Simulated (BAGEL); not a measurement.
# C2H4S (SMILES C1CS1) at HF/3-21G (density fitting with cc-pvqz-jkfit)

Aim: the vertical singlet–triplet gap of C2H4S at HF/3-21G (density fitting with cc-pvqz-jkfit), from 2 runs. 

Program for the calculation: BAGEL 1.2.2.

**What was measured.**

From NIST CCCBDB, for the gas: dipole moment 1.85 D.

The results are compared with them further down.

## Step 1: The system as given

C2H4S has 7 atoms, charge 0, and is taken as a singlet. As SMILES, `C1CS1`. The coordinates come from a PBE0-D4/def2-TZVP relaxation.

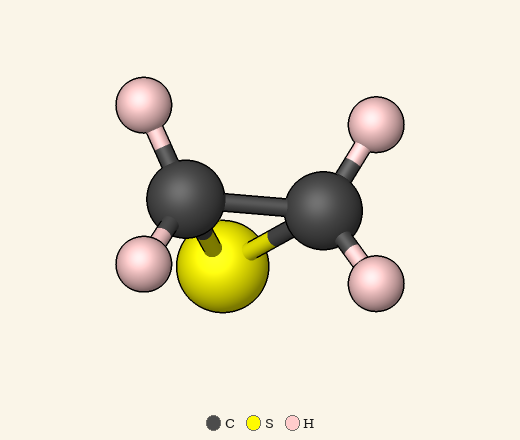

Viewed from a chosen angle; carbon dark grey, sulfur yellow, hydrogen pink.

## Step 2: A single-point energy at HF/3-21G (density fitting with cc-pvqz-jkfit)

hf.json reads:

```json
{ "bagel": [

{
  "title": "molecule",
  "basis": "3-21g",
  "df_basis": "cc-pvqz-jkfit",
  "angstrom": true,
  "geometry": [
    { "atom": "C", "xyz": [   -0.515770,    0.123480,   -0.520180 ] },
    { "atom": "C", "xyz": [    0.600760,   -0.036080,    0.435470 ] },
    { "atom": "S", "xyz": [   -0.898110,   -0.923600,    0.895080 ] },
    { "atom": "H", "xyz": [   -0.448740,   -0.388430,   -1.473330 ] },
    { "atom": "H", "xyz": [   -1.032050,    1.076250,   -0.547280 ] },
    { "atom": "H", "xyz": [    0.855300,    0.806520,    1.068140 ] },
    { "atom": "H", "xyz": [    1.438610,   -0.658150,    0.142080 ] }
  ]
},
{ "title": "hf" },
{ "title": "print", "file": "orbitals.molden", "orbitals": true }

]}
```

On the command line:

```sh
$ BAGEL_NUM_THREADS=1 BAGEL hf.json > hf.out
```

Standard output:

```text
* using 1 threads per process

  ===============================================================
  ===============================================================

  *** Geometry ***

  { "atom" : "C", "xyz" : [     -0.974664,      0.233343,     -0.982998 ] },
  { "atom" : "C", "xyz" : [      1.135272,     -0.068181,      0.822919 ] },
  { "atom" : "S", "xyz" : [     -1.697182,     -1.745351,      1.691456 ] },
  { "atom" : "H", "xyz" : [     -0.847996,     -0.734026,     -2.784190 ] },
  { "atom" : "H", "xyz" : [     -1.950292,      2.033818,     -1.034209 ] },
  { "atom" : "H", "xyz" : [      1.616283,      1.524102,      2.018492 ] },
  { "atom" : "H", "xyz" : [      2.718579,     -1.243723,      0.268492 ] },

  Number of auxiliary basis functions:      564

  Since a DF basis is specified, we compute 2- and 3-index integrals:
    o Being stored without compression. Storage requirement is 0.007 GB

  Number of basis functions:       39
  Number of electrons      :       32

    * METHOD: MOLECULE                             0.24

  *** RHF ***

  === Nuclear Repulsion ===
   101.8150669852

      * DIIS with orbital gradients will be used.

  === RHF iteration (3-21g) ===
      0       -473.11836538          0.01335734           0.02
      1       -473.14668982          0.00302799           0.02
      2       -473.14823638          0.00096903           0.02
      3       -473.14845941          0.00021105           0.02
      4       -473.14847049          0.00005246           0.02
      5       -473.14847194          0.00001530           0.02
      6       -473.14847208          0.00000466           0.02
      7       -473.14847210          0.00000047           0.02
      8       -473.14847210          0.00000016           0.02
      9       -473.14847210          0.00000007           0.02
     10       -473.14847210          0.00000001           0.05
    * SCF iteration converged.

    * Permanent dipole moment:
           (   -0.513482,    -0.528053,     0.511749) a.u.

    * METHOD: HF                                   0.35

    * METHOD: PRINT                                0.00

  ===============================================================
```

It took 0.72 s on 1 thread of Arm Neoverse V1, shared host.

## Step 3: The triplet, same level

calc.json reads:

```json
{ "bagel": [

{
  "title": "molecule",
  "basis": "3-21g",
  "df_basis": "cc-pvqz-jkfit",
  "angstrom": true,
  "geometry": [
    { "atom": "C", "xyz": [   -0.515770,    0.123480,   -0.520180 ] },
    { "atom": "C", "xyz": [    0.600760,   -0.036080,    0.435470 ] },
    { "atom": "S", "xyz": [   -0.898110,   -0.923600,    0.895080 ] },
    { "atom": "H", "xyz": [   -0.448740,   -0.388430,   -1.473330 ] },
    { "atom": "H", "xyz": [   -1.032050,    1.076250,   -0.547280 ] },
    { "atom": "H", "xyz": [    0.855300,    0.806520,    1.068140 ] },
    { "atom": "H", "xyz": [    1.438610,   -0.658150,    0.142080 ] }
  ]
},
{ "title": "uhf", "nopen": 2 },
{ "title": "print", "file": "orbitals.molden", "orbitals": true }

]}
```

On the command line:

```sh
$ BAGEL_NUM_THREADS=1 BAGEL calc.json > calc.out
```

Standard output:

```text
* using 1 threads per process

  ===============================================================
  ===============================================================

  *** Geometry ***

  { "atom" : "C", "xyz" : [     -0.974664,      0.233343,     -0.982998 ] },
  { "atom" : "C", "xyz" : [      1.135272,     -0.068181,      0.822919 ] },
  { "atom" : "S", "xyz" : [     -1.697182,     -1.745351,      1.691456 ] },
  { "atom" : "H", "xyz" : [     -0.847996,     -0.734026,     -2.784190 ] },
  { "atom" : "H", "xyz" : [     -1.950292,      2.033818,     -1.034209 ] },
  { "atom" : "H", "xyz" : [      1.616283,      1.524102,      2.018492 ] },
  { "atom" : "H", "xyz" : [      2.718579,     -1.243723,      0.268492 ] },

  Number of auxiliary basis functions:      564

  Since a DF basis is specified, we compute 2- and 3-index integrals:
    o Being stored without compression. Storage requirement is 0.007 GB

  Number of basis functions:       39
  Number of electrons      :       32

    * METHOD: MOLECULE                             0.25

  *** Open-shell HF ***

  === Nuclear Repulsion ===
   101.8150669852

      * DIIS with orbital gradients will be used.

  === UHF iteration (3-21g) ===
      0       -472.91516424          0.03268444           0.05
      1       -472.95839513          0.00926332           0.05
      2       -472.96399315          0.00437540           0.05
      3       -472.96518766          0.00123176           0.05
      4       -472.96571233          0.00027666           0.05
      5       -472.96585256          0.00012332           0.05
      6       -472.96589253          0.00005504           0.05
      7       -472.96589951          0.00001651           0.05
      8       -472.96589981          0.00000324           0.05
      9       -472.96589983          0.00000120           0.05
     10       -472.96589983          0.00000045           0.05
     11       -472.96589983          0.00000014           0.05
     12       -472.96589983          0.00000008           0.05
     13       -472.96589983          0.00000004           0.05
     14       -472.96589983          0.00000002           0.05
     15       -472.96589983          0.00000002           0.05
     16       -472.96589983          0.00000002           0.05
     17       -472.96589983          0.00000001           0.05
     18       -472.96589983          0.00000001           0.05
    * SCF iteration converged.

    * S^2 (UHF) is 2.0323

    * Permanent dipole moment:
           (   -0.138097,    -0.142044,     0.137677) a.u.

    * METHOD: UHF                                  1.05

    * METHOD: PRINT                                0.00

  ===============================================================
```

Run time: 1.4 s. Hardware: 1 thread of Arm Neoverse V1, shared host.

## Step 4: Summary of results

Level: HF/3-21G (density fitting with cc-pvqz-jkfit).

| quantity | value |
| --- | --- |
| singlet: total energy | -473.14847 Eh |
| singlet: dipole moment | 2.28 D |
| singlet: HOMO energy | -9.55 eV |
| singlet: LUMO energy | 4.66 eV |
| singlet: HOMO–LUMO gap | 14.21 eV |
| triplet: total energy | -472.96590 Eh |
| triplet: dipole moment | 0.61 D |
| triplet: ⟨S²⟩ | 2.032 |
| vertical energy of the triplet above the singlet | 4.968 eV |

At this shape the triplet lies 4.97 eV (479 kJ/mol) above the singlet. At HF/3-21G: The measured dipole moment is 1.85 D (NIST CCCBDB); the computed value is 0.43 D (23 %) too high.
